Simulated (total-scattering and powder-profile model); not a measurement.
# How far must one measure? G(r) of K₃Ni₂F₇ and the range of Q

K₃Ni₂F₇ (space group I4/mmm, No. 139), a = 4.003 Å and c = 21.014 Å (computed by DFT). G(r) was computed from the structure for X-rays, with the data cut at Q = 8 and 22 Å⁻¹.

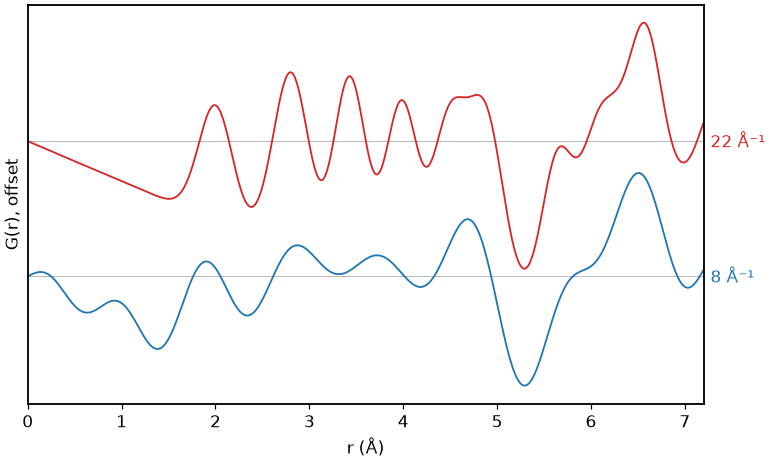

Two distances can be told apart only if they differ by about π/Q_max, which is 0.39 Å at 8 Å⁻¹ and 0.14 Å at 22 Å⁻¹. Thermal motion sets another limit: the pairs at the first distance alone give a peak about 0.42 Å wide, however far the data go. The cut also leaves ripples around every peak, with a period of about 2π/Q_max, 0.79 Å in the lowest curve. They are no distances, though they look like small peaks. The structure is taken as given: this run doesn't tell whether it is the form that the compound takes at room conditions.
